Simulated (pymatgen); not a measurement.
# Simulated X-ray powder pattern of K₂MnS₂

K₂MnS₂ is orthorhombic, space group Ibam (No. 72). The X-ray powder pattern was calculated from the crystal structure from 0° to 45° for Cu Kα radiation (1.5418 Å) (kinematic theory, neutral, spherical atoms, the atoms at rest). Lines under 2 % of the strongest are left out.

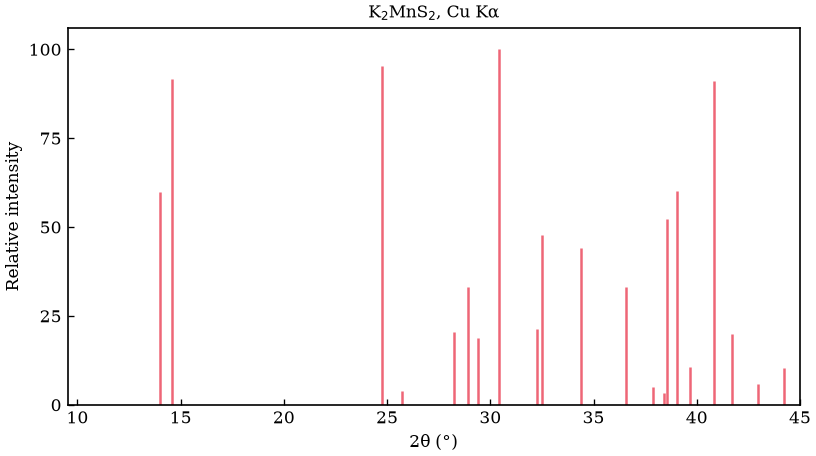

## Questions

1. What d belongs to the highest line, at 2θ = 30.40°?
2. Where would the line at 28.90° stand with Co Kα radiation (1.79026 Å)?

## Answers

1. d = λ / (2 sin θ) = 1.5418 / (2 × sin 15.200°) = 2.940 Å; the planes are (211).
2. The spacing stays at 3.090 Å, so sin θ = 1.79026 / (2 × 3.090) = 0.2897 and 2θ = 33.7°.

Cost of the run (pymatgen, X-ray powder pattern, K2MnS2): 4 s of wall time on 1 thread of AMD EPYC 7R43 (Zen 3), shared host.
